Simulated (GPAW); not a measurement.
# Bands of CaSe along high-symmetry lines

CaSe, cubic, space group Fm3̄m (No. 225); a = 5.912 Å. The plot shows bands computed with PBE in GPAW (a plane-wave cutoff of 450 eV). Dots are the computed points. Zero is the top of the valence band.

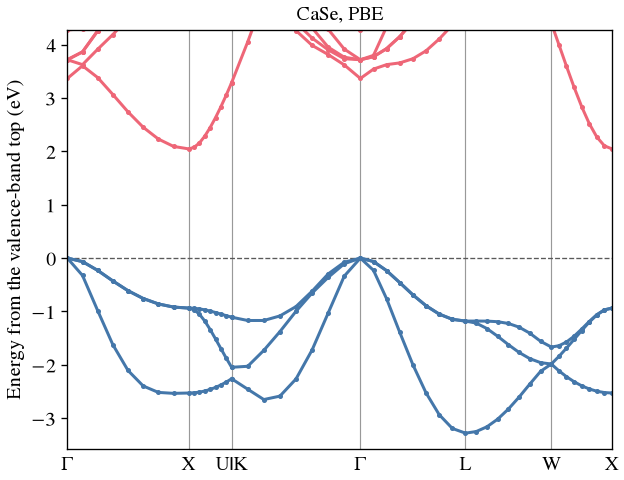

On the lines shown, the highest filled state is at Γ, the lowest empty one at X. That makes an indirect gap of 2.05 eV. Vertical transitions start at 2.98 eV, at X. The uppermost set of filled bands, three in number, spans 3.3 eV on these lines. PBE as a rule gives too small a gap, so the measured one is probably larger. The run leaves out spin–orbit coupling, which splits some of these bands by up to a few tenths of an eV.

```
point  highest filled (eV)  lowest empty (eV)  difference (eV)
    Γ                 0.00               3.36             3.36
    X                −0.94               2.05             2.98
    U                −1.11               3.29             4.39
    K                −1.11               3.29             4.39
    L                −1.18               4.52             5.70
    W                −1.67               4.40             6.07
```

Some of these levels lie outside the frame of the plot.

Wall times in the study that this comes from, which may hold more runs than are used here (GPAW, PBE, CaSe, 2 atoms, cutoff 450 eV), all on 4 MPI ranks of Arm Neoverse V1, shared host:

| run | k-mesh | wall time |
| --- | --- | --- |
| SCF | 8×8×8 | 6.7 s |
| bands | – | 7.1 s |

Each time is that of one step. Some steps read the files of earlier runs, which need not all be listed here.
